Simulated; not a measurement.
**Collinear magnetic orders of SrVO3**

Wanted: the moments of SrVO3 and the energy of each order that was tried.

Calculated with an electronic-structure code; PBEsol with U = 3.2 eV on V d; plane-wave spin-polarised DFT, collinear, PAW, self-consistent single point; PAW set soft_1.

## Step 1: Set-up

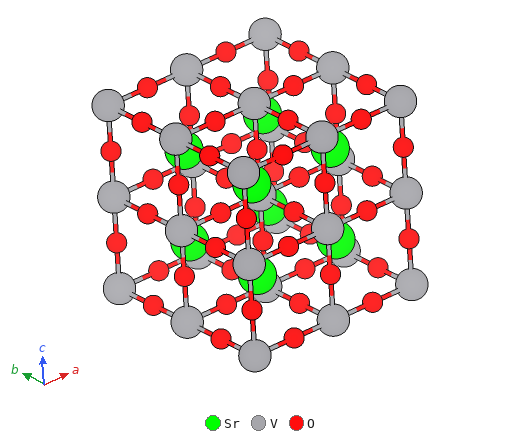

Start, viewed from a free direction; strontium green, vanadium grey, oxygen red. 2×2×2 cells are drawn. Some periodic images of atoms are drawn too.

## Step 2: Run 1 (ferro +)

The first start has every moment pointing the same way.

Contents of input.yaml:

```yaml
crystal:
  lattice:
    - [3.8409, 0.0, 0.0]
    - [0.0, 3.8409, 0.0]
    - [0.0, 0.0, 3.8409]
  atoms:
    - { symbol: Sr, position: [0.5, 0.5, 0.5] }
    - { symbol: V, position: [0.0, 0.0, 0.0], spin: 2.0 }
    - { symbol: O, position: [0.5, 0.0, 0.0] }
    - { symbol: O, position: [0.0, 0.5, 0.0] }
    - { symbol: O, position: [0.0, 0.0, 0.5] }
magnetization:
  spin_polarized: true
kpoints:
  mp_grid: { grid: [8, 8, 8] }
hamiltonian:
  xc: pbesol
  hubbard: { sites: [{ species: V, l: d, u_eff: 3.2 }] }
  pseudopotentials: { kind: paw, paw: { folder: soft_1 }, xc_functional: pbe }
scf:
  occupations: { method: fermi_dirac, width: 0.05 }
checkpoint:
  write: ground.run
  compress: false
  write_wavefunctions: false
  write_every: 100000
```

The run is started by

```bash
$ dft run input.yaml --threads 4 --pin off --max-ram 8192MiB --backend cpu --events-out ev --progress --plain --runs-dir out
```

Numbers of over 12 decimals in the logs are rounded to 6 here.

The program printed:

```text
Sr: projections on atomic orbitals take those of the free atom [Ar 3d10] 4s2 4p6 5s2, of charge +0.00 (hamiltonian.pseudopotentials.projection_atoms); the dataset's partial waves leave at most 2.8e-6 of an orbital's norm unspanned inside its sphere
V: projections on atomic orbitals take those of the free atom [Ne] 3s2 3p6 3d3 4s2, of charge +0.00 (hamiltonian.pseudopotentials.projection_atoms); the dataset's partial waves leave at most 5.8e-7 of an orbital's norm unspanned inside its sphere
O: projections on atomic orbitals take those of the free atom [He] 2s2 2p4, of charge +0.00 (hamiltonian.pseudopotentials.projection_atoms); the dataset's partial waves leave at most 1.9e-8 of an orbital's norm unspanned inside its sphere
Engine: dft, aarch64-unknown-linux-gnu
Pseudopotentials: kind: paw
Pseudopotential: Sr, paw, valence charge 10, recommended cutoff 420 eV (normal), soft_1/Sr.paw
Pseudopotential: V, paw, valence charge 13, recommended cutoff 420 eV (normal), soft_1/V.paw
Pseudopotential: O, paw, valence charge 6, recommended cutoff 420 eV (normal), soft_1/O.paw
Functional definition: PBEsol
  exchange = pbesol_x
  correlation = pbesol_c
Crystal: 5 atoms, lattice volume = 56.663 Å³
Basis set: ecut = 420 eV, 1141 PW (Γ)
Bands: 27, of which v1, the nominal top of the filled ones, is band 21 counted from 1 (20 counted from 0)
Symmetry: 48 space group operations
Space group: Pm-3m (ITA 221), of the structure as read, at distance tolerance 3.8e-5 Å
Magnetic group: BNS 221.92 (UNI 1594), of the structure as read, at distance tolerance 3.8e-5 Å
k-points: 35 of 512
Non-local potential: Sr, projectors of the file, l = 0: 3, l = 1: 2, l = 2: 2
Non-local potential: V, projectors of the file, l = 0: 3, l = 1: 2, l = 2: 3, l = 3: 1
Non-local potential: O, projectors of the file, l = 0: 2, l = 1: 2, l = 2: 1
PAW form: soft (Blöchl's): semilocal exchange-correlation on the pseudo side does not see the compensation charge
PAW frozen core: Sr, regenerated for the run's functional, and the local potential with it (the file was generated under x = pbe(κ = 0.804, μ = 0.219515), c = pbe(β = 0.066725))
PAW frozen core: V, regenerated for the run's functional, and the local potential with it (the file was generated under x = pbe(κ = 0.804, μ = 0.219515), c = pbe(β = 0.066725))
PAW frozen core: O, regenerated for the run's functional, and the local potential with it (the file was generated under x = pbe(κ = 0.804, μ = 0.219515), c = pbe(β = 0.066725))
PAW one-centre angular grid: Sr, 110 points (default); XC on 64 Gauss nodes
PAW one-centre angular grid: V, 590 points (default); XC on 64 Gauss nodes
PAW one-centre angular grid: O, 110 points (default); XC on 64 Gauss nodes
Initial density: superposition of atomic densities (chi_scale 0.1, normalization cell, long waves kept (reshape's long-wave potential 0.00 eV rms))
Starting moments: Σ|m| = 2 μB on 1 of 5 sites
Initial wavefunctions: pseudopotential atomic-orbital guess
Functional: x = pbesol(κ = 0.804, μ = 0.123457), c = pbesol(β = 0.046)
SCF iter   1: F=—  HF=-8063.240695 eV  |F-HF|=—  |Δ(HF+E_count)|=         —  Δρ=5.03e-2 (↑5.03e-2 ↓3.63e-2)  dr2=1.45e0  dr2_m=6.54e-1  M=1.000 μB ∫|m|=1.571 μB  β_m=0.30  ethr=3.10e-3  ⟨swp⟩=7.6  Hψ=9359  notcnv=0
preconditioner: auto → Kerker (q_TF=auto, 2.585 Å⁻¹)  [metal: Δε(μ)=0.041 eV  Ē_g=13.149 eV  σ=0.050 eV  W_gap=0.20  n_scr=18 (ndim 8)  ℏωp=27.5 eV  f_vac=0.000  D(μ)=0.90/eV (n_scr^D=6)]
spin=Collinear: Kerker preconditioning applied to the charge; magnetization (m = ρ↑ − ρ↓) channel mixes plain (no charge-response kernel on spin).
SCF iter   2: F=—  HF=-8063.298137 eV  |F-HF|=—  |Δ(HF+E_count)|=   5.74e-2  Δρ=3.38e-2 (↑3.38e-2 ↓2.81e-2)  dr2=8.04e-1  dr2_m=3.27e-1  M=1.000 μB ∫|m|=1.567 μB  β_m=0.30  ethr=3.10e-3  ⟨swp⟩=2.1  Hψ=2802  notcnv=0  defer=84
SCF iter   3: F=—  HF=-8063.275635 eV  |F-HF|=—  |Δ(HF+E_count)|=   2.25e-2  Δρ=2.21e-2 (↑1.37e-2 ↓2.21e-2)  dr2=1.12e-1  dr2_m=1.46e-1  M=1.000 μB ∫|m|=1.596 μB  β_m=0.30  ethr=1.96e-3  ⟨swp⟩=3.1  Hψ=3878  notcnv=0  defer=84
SCF iter   4: F=—  HF=-8063.305208 eV  |F-HF|=—  |Δ(HF+E_count)|=   2.96e-2  Δρ=1.40e-2 (↑1.40e-2 ↓1.33e-2)  dr2=2.29e-2  dr2_m=9.11e-2  M=1.000 μB ∫|m|=1.553 μB  β_m=0.30  ethr=2.74e-4  ⟨swp⟩=2.4  Hψ=3626  notcnv=0  defer=84
SCF iter   5: F=—  HF=-8063.335098 eV  |F-HF|=—  |Δ(HF+E_count)|=   2.99e-2  Δρ=1.02e-2 (↑9.61e-3 ↓1.02e-2)  dr2=6.61e-3  dr2_m=4.83e-2  M=1.000 μB ∫|m|=1.547 μB  β_m=0.30  ethr=5.59e-5  ⟨swp⟩=2.1  Hψ=3324  notcnv=0  defer=84
SCF iter   6: F=—  HF=-8063.355274 eV  |F-HF|=—  |Δ(HF+E_count)|=   2.02e-2  Δρ=7.76e-3 (↑7.76e-3 ↓7.22e-3)  dr2=2.85e-3  dr2_m=2.81e-2  M=1.000 μB ∫|m|=1.529 μB  β_m=0.30  ethr=1.61e-5  ⟨swp⟩=2.0  Hψ=3024  notcnv=0  defer=84
SCF iter   7: F=—  HF=-8063.365957 eV  |F-HF|=—  |Δ(HF+E_count)|=   1.07e-2  Δρ=5.67e-3 (↑5.67e-3 ↓5.44e-3)  dr2=9.21e-5  dr2_m=1.60e-2  M=1.000 μB ∫|m|=1.517 μB  β_m=0.30  ethr=6.95e-6  ⟨swp⟩=2.2  Hψ=3213  notcnv=0  defer=84
Mixer restart at iter 7: flushing history
spin-set hold released at iteration 7 (site moments contracting): the magnetisation degrees of freedom join the quasi-Newton model from the next iteration; the mixer history was flushed
SCF iter   8: F=—  HF=-8063.371936 eV  |F-HF|=—  |Δ(HF+E_count)|=   5.98e-3  Δρ=4.26e-3 (↑4.26e-3 ↓4.15e-3)  dr2=3.57e-5  dr2_m=9.16e-3  M=1.000 μB ∫|m|=1.508 μB  β_m=0.65  ethr=2.25e-7  ⟨swp⟩=2.3  Hψ=3305  notcnv=0  defer=84
SCF iter   9: F=—  HF=-8063.380186 eV  |F-HF|=—  |Δ(HF+E_count)|=   8.25e-3  Δρ=8.06e-4 (↑8.06e-4 ↓2.94e-4)  dr2=1.76e-4  dr2_m=1.42e-4  M=1.000 μB ∫|m|=1.472 μB  β_m=0.74  ethr=8.71e-8  ⟨swp⟩=3.4  Hψ=4383  notcnv=0  defer=84
[...]
SCF 1 converged in 14 iterations: F = -8063.380250 eV  dr2 = 5.10e-10
  greatest PAW one-centre occupation: 1.000 electrons in one spin orbital (limit 2), on the V atom at site 1 (counted from 0), in its partial waves of l = 0
Symmetry: 12 space group operations
k-points: 65 of 512
Initial density: read from a saved state, or passed on in memory by an earlier SCF of this step, an earlier step, the calling program or the single point that the run made first
Starting moments: Σ|m| = 2 μB on 1 of 5 sites; this step starts from the density that it was given
[...]
preconditioner: auto → Kerker (q_TF=auto, 2.585 Å⁻¹)  [metal: Δε(μ)=0.053 eV  Ē_g=12.919 eV  σ=0.050 eV  W_gap=0.26  n_scr=18 (ndim 8)  ℏωp=27.5 eV  f_vac=0.000  D(μ)=0.24/eV (n_scr^D=0)]
spin=Collinear: Kerker preconditioning applied to the charge; magnetization (m = ρ↑ − ρ↓) channel mixes plain (no charge-response kernel on spin).
[...]
SCF 2 converged in 7 iterations: F = -8063.387715 eV  dr2 = 5.28e-9
Symmetry: 8 space group operations
k-points: 105 of 512
[...]
preconditioner: auto → Kerker (q_TF=auto, 2.585 Å⁻¹)  [metal: Δε(μ)=0.030 eV  Ē_g=12.917 eV  σ=0.050 eV  W_gap=0.15  n_scr=18 (ndim 8)  ℏωp=27.5 eV  f_vac=0.000  D(μ)=0.29/eV (n_scr^D=0)]
spin=Collinear: Kerker preconditioning applied to the charge; magnetization (m = ρ↑ − ρ↓) channel mixes plain (no charge-response kernel on spin).
[...]
SCF iter   8: F=-8063.375627 eV  HF=-8063.375627 eV  |F-HF|=1.34e-9  |Δ(HF+E_count)|=  4.55e-11  Δρ=1.61e-6 (↑1.61e-6 ↓9.78e-7)  dr2=1.77e-9  dr2_m=2.84e-10  M=1.000 μB ∫|m|=1.304 μB  ethr=4.38e-12  ⟨swp⟩=1.2  Hψ=18312  notcnv=0
SCF 3 converged in 8 iterations: F = -8063.375627 eV  dr2 = 1.77e-9
iter 1 solved again at ethr=3.33e-6 eV; its pass at ethr=3.10e-3 eV (dr2=1.36e-3 eV) is discarded
SCF iter   1: F=—  HF=-8063.387716 eV  |F-HF|=—  |Δ(HF+E_count)|=         —  Δρ=2.90e-6 (↑2.90e-6 ↓1.54e-6)  dr2=6.48e-9  dr2_m=3.99e-10  M=1.000 μB ∫|m|=1.309 μB  β_m=0.30  ethr=3.33e-6  ⟨swp⟩=3.5  Hψ=26124  notcnv=0
eigensolver tolerance schedule: the retry pair's looser diagonalisation over-reported the residual by 210436.99 of it (diagonalisation noise at an unbounded share of the residual, at the tolerance the schedule requests for it); recorded, not acted on — ethr = c·dr2/N_el stays at c = 1.0e-1
preconditioner: auto → Kerker (q_TF=auto, 2.585 Å⁻¹)  [metal: Δε(μ)=0.009 eV  Ē_g=12.761 eV  σ=0.050 eV  W_gap=0.04  n_scr=18 (ndim 8)  ℏωp=27.5 eV  f_vac=0.000  D(μ)=1.10/eV (n_scr^D=6)]
spin=Collinear: Kerker preconditioning applied to the charge; magnetization (m = ρ↑ − ρ↓) channel mixes plain (no charge-response kernel on spin).
SCF iter   2: F=—  HF=-8063.387715 eV  |F-HF|=—  |Δ(HF+E_count)|=   5.72e-7  Δρ=1.79e-6 (↑1.79e-6 ↓3.92e-7)  dr2=1.59e-9  dr2_m=3.31e-10  M=1.000 μB ∫|m|=1.309 μB  β_m=0.38  ethr=1.58e-11  ⟨swp⟩=7.8  Hψ=16848  notcnv=0
SCF iter   3: F=-8063.387715 eV  HF=-8063.387715 eV  |F-HF|=1.76e-10  |Δ(HF+E_count)|=  2.69e-10  Δρ=6.87e-7 (↑6.87e-7 ↓5.27e-7)  dr2=3.14e-10  dr2_m=1.43e-10  M=1.000 μB ∫|m|=1.309 μB  ethr=3.88e-12  ⟨swp⟩=1.0  Hψ=9170  notcnv=0
SCF 4 converged in 3 iterations: F = -8063.387715 eV  dr2 = 3.14e-10
Symmetry: 4 space group operations
k-points: 150 of 512
Initial wavefunctions: those read from a saved state, or passed on in memory by an earlier step or the calling program
iter 1 solved again at ethr=1.00e-12 eV; its pass at ethr=2.44e-6 eV (dr2=3.16e-10 eV) is discarded
SCF iter   1: F=—  HF=-8063.387715 eV  |F-HF|=—  |Δ(HF+E_count)|=         —  Δρ=6.97e-7 (↑6.97e-7 ↓5.25e-7)  dr2=3.15e-10  dr2_m=1.46e-10  M=1.000 μB ∫|m|=1.309 μB  ethr=1.00e-12  ⟨swp⟩=1.0  Hψ=43395  notcnv=0
spin=Collinear: Kerker preconditioning applied to the charge; magnetization (m = ρ↑ − ρ↓) channel mixes plain (no charge-response kernel on spin).
SCF iter   2: F=—  HF=-8063.387715 eV  |F-HF|=—  |Δ(HF+E_count)|=   1.69e-8  Δρ=6.42e-5 (↑6.42e-5 ↓4.93e-5)  dr2=6.94e-6  dr2_m=1.33e-7  M=1.000 μB ∫|m|=1.309 μB  ethr=2.44e-6  ⟨swp⟩=1.0  Hψ=31656  notcnv=0
SCF iter   3: F=—  HF=-8063.387715 eV  |F-HF|=—  |Δ(HF+E_count)|=   3.02e-8  Δρ=1.03e-5 (↑1.03e-5 ↓7.44e-6)  dr2=1.66e-7  dr2_m=3.10e-9  M=1.000 μB ∫|m|=1.309 μB  ethr=2.01e-8  ⟨swp⟩=1.0  Hψ=17400  notcnv=0
SCF iter   4: F=-8063.387715 eV  HF=-8063.387715 eV  |F-HF|=1.79e-9  |Δ(HF+E_count)|=   1.06e-8  Δρ=1.58e-6 (↑1.58e-6 ↓8.86e-7)  dr2=2.60e-9  dr2_m=1.74e-10  M=1.000 μB ∫|m|=1.309 μB  ethr=2.44e-10  ⟨swp⟩=1.0  Hψ=17400  notcnv=0
an SCF along what the orbitals of the run's state read of its open shells (or to have them read: on a GPU, or by another smearing), with 44 of the crystal's symmetry operations given up (150 k-points in place of 35), reached no lower state that the run goes on to. This is no proof of a minimum
SCF converged after 3 iterations
Magnetization: 1.0000 μB (21.0000 up, 20.0000 down)
Absolute magnetization: 1.3088 μB (∫|ρ↑−ρ↓|, with the PAW one-centre terms)
Spin contamination: 0.0420 ħ² per cell (⟨S²⟩ above its minimum at these occupations)
Per-site moments (μB) at R_I (Å): [(0.00122328, 1.120320), (0.868945, 0.792185625), (-0.046291, 0.792185625), (-0.046291, 0.792185625), (-0.046291, 0.792185625)]
Free energy (F): -8063.387715 eV
Harris-Foulkes:  -8063.387715 eV  (|F-HF|=1.76e-10)
Internal energy: -8063.378774 eV  (E = F + TS)
E sigma→0 (E₀):  -8063.383245 eV
Entropy (-TS):   -0.008942 eV (-1.788 meV/atom)
Fermi energy:    11.931033 eV
--- Per-component energies (eV) ---
  E_band       = -224.915422
  E_kinetic    = 1035.271327
  E_local      = -2731.435928  (includes V_loc(G=0)·N_el)
  E_nonlocal   = 469.615326
  E_hartree    = 978.142146
  E_xc         = -502.964044
  E_vxc        = -576.543087  (∫ρ·V_xc dr)
  E_hubbard    = 2.955726  (on-site DFT+U / exact-exchange correction)
  E_vhub       = 0.649716  (the Hubbard potential's part of the band-sum identity)
  E_paw        = -4206.299998  (= ΣΔE_a)
  E_vpaw       = -378.761717  (= ΣTr[D̂ρ^β])
  E_aug_tail   = 0.003825  (compensation charges beyond the density's cutoff)
  E_ewald      = -3109.057044
  E_core_change = 0.389891  (= ΣΔE_core)
  E_smearing   = -0.008942  (= −TS)
  E_closure    = -0.000000  (closes the sum)
  Σ components = -8063.387715   (vs F -8063.387715, Δ=0.00e0)
--- Band table (eV; the first three rows and the last of 130) ---
  k-point 0 ↑: bands = [... 17 lower, 9.3855, 10.0928, 10.1072, 10.1072, 10.9495, 10.9495, 13.4814, 13.4814, ... 2 higher]
  k-point 1 ↑: bands = [... 17 lower, 9.5857, 9.7103, 9.9521, 10.1891, 11.1870, 11.4181, 13.4906, 14.0031, ... 2 higher]
  k-point 2 ↑: bands = [... 17 lower, 8.7714, 9.7127, 9.7925, 10.3340, 11.7584, 12.1556, 13.5109, 14.8980, ... 2 higher]
  k-point 64 ↓: bands = [... 17 lower, 10.4049, 10.4549, 10.4549, 14.7557, 14.7557, 15.5661, 17.6067, 17.6067, ... 2 higher]
Occupation matrices written to <dir>
```

It took 95 s on 4 threads of Arm Neoverse V1, shared host; peak memory 1.4 GiB; 6.1 min of CPU time.

Site moment by atom:

| atom | site moment (μB) |
| --- | --- |
| Sr1 | 0.001 |
| V2 | 0.869 |
| O3 | -0.046 |
| O4 | -0.046 |
| O5 | -0.046 |

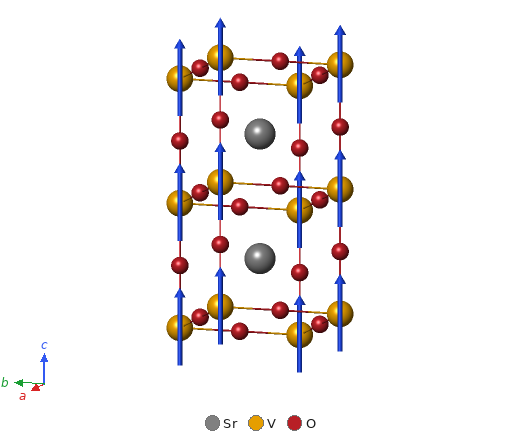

Site moment as arrows, the longest 0.869 μB. Up and down stand for the sign. Arrows give size and sign along the axis of quantisation, drawn up and down the page. 1×1×2 cells are drawn. Some periodic images of atoms are drawn too.

The run ends ferromagnetic, with moments up to 0.869 μB.

## Step 3: Order 2, typed as antiferro q=(1/2,1/2,1/2) +−

Wavevectors q are in fractions of the reciprocal vectors of the first cell as typed.

Now an order with opposed moments, at the same cutoff and smearing.

The shells start from the occupation matrices of the lowest run so far, in the hope that the orders share one orbital state.

The cell is doubled to 10 atoms to hold this order.

Contents of input.yaml:

```yaml
crystal:
  lattice:
    - [7.6818, 0.0, 0.0]
    - [3.8409, 3.8409, 0.0]
    - [3.8409, 0.0, 3.8409]
  atoms:
    - { symbol: Sr, position: [0.75, 0.5, 0.5] }
    - { symbol: Sr, position: [0.25, 0.5, 0.5] }
    - { symbol: V, position: [0.0, 0.0, 0.0], spin: 2.0 }
    - { symbol: V, position: [0.5, 0.0, 0.0], spin: -2.0 }
    - { symbol: O, position: [0.25, 0.0, 0.0] }
    - { symbol: O, position: [0.75, 0.0, 0.0] }
    - { symbol: O, position: [0.75, 0.5, 0.0] }
    - { symbol: O, position: [0.25, 0.5, 0.0] }
    - { symbol: O, position: [0.75, 0.0, 0.5] }
    - { symbol: O, position: [0.25, 0.0, 0.5] }
magnetization:
  spin_polarized: true
kpoints:
  mp_grid: { grid: [4, 8, 8] }
hamiltonian:
  xc: pbesol
  hubbard:
    occupation_matrices:
      a1_more:
        matrix:
          - [0.322, -0.0063, -0.0063, 0.0, 0.0126]
          - [-0.0063, 0.5262, 0.1602, -0.0109, 0.1602]
          - [-0.0063, 0.1602, 0.5262, 0.0109, 0.1602]
          - [0.0, -0.0109, 0.0109, 0.322, 0.0]
          - [0.0126, 0.1602, 0.1602, 0.0, 0.5262]
      a1_less:
        matrix:
          - [0.2914, -0.0018, -0.0018, 0.0, 0.0035]
          - [-0.0018, 0.161, -0.0087, -0.0031, -0.0087]
          - [-0.0018, -0.0087, 0.161, 0.0031, -0.0087]
          - [0.0, -0.0031, 0.0031, 0.2914, 0.0]
          - [0.0035, -0.0087, -0.0087, 0.0, 0.161]
    sites:
      - { site: 2, l: d, u_eff: 3.2, starting_ns: [{ spin: up, occupation_matrix: a1_more }, { spin: down, occupation_matrix: a1_less }] }
      - { site: 3, l: d, u_eff: 3.2, starting_ns: [{ spin: up, occupation_matrix: a1_less }, { spin: down, occupation_matrix: a1_more }] }
  pseudopotentials: { kind: paw, paw: { folder: soft_1 }, xc_functional: pbe }
scf:
  occupations: { method: fermi_dirac, width: 0.05 }
  lower_state_search: "off"
checkpoint:
  write: ground.run
  compress: false
  write_wavefunctions: false
  write_every: 100000
```

The program printed:

```text
Warning: crystal.symmetry: narrowed to the stabiliser of the occupation matrices — unitary ops 48 → 4, anti-unitary 48 → 4; lowered by the specified shells (site 2, l: d), (site 3, l: d); largest admitted image defect 4.4e-16, smallest excluded 8.5e-5 — at a rounding scale rather than a splitting's, so precision (not physics) most likely lowered the group: (i) a fixed point transcribed at too few decimals — re-emit the block at full precision (to 7 decimals or more, rounded to nearest) from a symmetrised source (a converged report's `n_mat` / `n_mat_spinor`) (of a frozen-density pass: in the run whose state it reads); [rest of the remark cut]
[...]
Crystal: 10 atoms, lattice volume = 113.326 Å³
Basis set: ecut = 420 eV, 2229 PW (Γ)
Bands: 53, of which v1, the nominal top of the filled ones, is band 41 counted from 1 (40 counted from 0)
Symmetry: 4 space group operations
k-points: 78 of 256
[...]
Starting moments: Σ|m| = 4 μB on 2 of 10 sites
[...]
SCF iter   1: F=—  HF=-16126.786224 eV  |F-HF|=—  |Δ(HF+E_count)|=         —  Δρ=5.14e-2 (↑5.14e-2 ↓5.14e-2)  dr2=3.32e0  dr2_m=1.79e0  M=0.000 μB ∫|m|=2.418 μB  β_m=0.30  ethr=3.10e-3  ⟨swp⟩=8.5  Hψ=19323  notcnv=0  defer=84
[...]
spin=Collinear: Resta preconditioning applied to the charge; magnetization (m = ρ↑ − ρ↓) channel mixes plain (no charge-response kernel on spin).
SCF iter   2: F=—  HF=-16126.633769 eV  |F-HF|=—  |Δ(HF+E_count)|=   1.52e-1  Δρ=3.59e-2 (↑3.59e-2 ↓3.59e-2)  dr2=1.55e0  dr2_m=8.98e-1  M=0.000 μB ∫|m|=2.393 μB  β_m=0.30  ethr=3.10e-3  ⟨swp⟩=2.2  Hψ=5312  notcnv=0  defer=376
[...]
SCF iter  14: F=-16126.804766 eV  HF=-16126.804766 eV  |F-HF|=2.46e-8  |Δ(HF+E_count)|=   4.06e-8  Δρ=2.76e-6 (↑2.76e-6 ↓2.76e-6)  dr2=2.96e-8  dr2_m=7.70e-11  M=0.000 μB ∫|m|=2.021 μB  ethr=1.22e-10  ⟨swp⟩=2.9  Hψ=8092  notcnv=0
SCF 1 converged in 14 iterations: F = -16126.804766 eV  dr2 = 2.96e-8
[...]
SCF converged after 14 iterations
Magnetization: 0.0000 μB (41.0000 up, 41.0000 down)
Absolute magnetization: 2.0212 μB (∫|ρ↑−ρ↓|, with the PAW one-centre terms)
[...]
Per-site moments (μB) at R_I (Å): [(-1.3439650053803043e-17, 1.120320), (1.417611368111937e-17, 1.120320), (0.745371, 0.792186), (-0.745371, 0.792185625), (-1.2972251965496324e-16, 0.792185625), (1.7774665067291585e-16, 0.792186), (1.0201443346344138e-17, 0.792185625), (-8.986367003568345e-18, 0.792185625), (5.829898216428358e-18, 0.792185625), (-2.0714447295263165e-19, 0.792185625)]
Free energy (F): -16126.804766 eV
[...]
Internal energy: -16126.802731 eV  (E = F + TS)
E sigma→0 (E₀):  -16126.803748 eV
Entropy (-TS):   -0.002035 eV (-0.203 meV/atom)
Fermi energy:    11.616299 eV
[...]
--- Specified on-site occupations, and those of the state reported ---
  electrons in the specified blocks: 6.5768 specified, 6.5235 found
  site 2 (l=d) ↑: largest change of an orbital's occupation 0.1219; electrons 2.2226 specified, 2.0949 found; spectral distance 0.1646
  site 3 (l=d) ↓: largest change of an orbital's occupation 0.1219; electrons 2.2226 specified, 2.0949 found; spectral distance 0.1646
[...]
Occupation matrices written to <dir>
```

The job ended after 11 s (4 threads; peak memory 1 GiB; 44 s of CPU time).

Site moment by atom:

| atom | site moment (μB) |
| --- | --- |
| Sr1 | 0.000 |
| Sr2 | 0.000 |
| V3 | 0.745 |
| V4 | -0.745 |
| O5 | 0.000 |
| O6 | 0.000 |
| O7 | 0.000 |
| O8 | 0.000 |
| O9 | 0.000 |
| O10 | 0.000 |

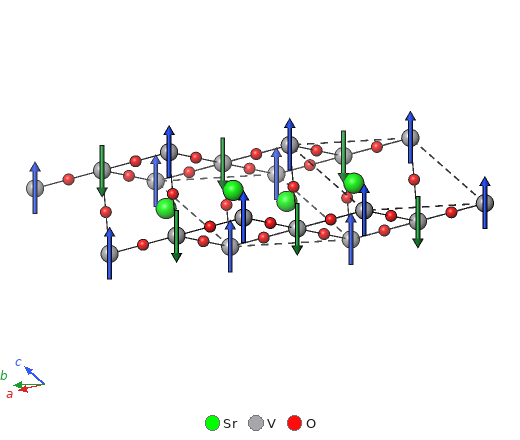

Site moment as arrows, the longest 0.745 μB. Up and down stand for the sign. Arrows give size and sign along the axis of quantisation, drawn up and down the page. The two directions have two colours. 1×2×1 cells are drawn. Some periodic images of atoms are drawn too.

The run ends antiferromagnetic, with moments up to 0.745 μB, 2.93 meV an atom below the first run in free energy.

[end of part 1 of 2]

[Logs and program files are shortened in this print: banners, set-up blocks, solver, clock and traceback lines can be left out without a mark of their own.]

[Logs are printed without paths, hosts, clocks, repeated set-up lines and the standing remarks that a program may print on its own settings, such as how far it seeks lower states.]

[Hosts, paths, dates, database ids (printed as entryN), source tags and the programs' standing remarks are cut or masked in the printed files.]

[Where a cell is said to come from a database of computed structures, the database is the Materials Project.]
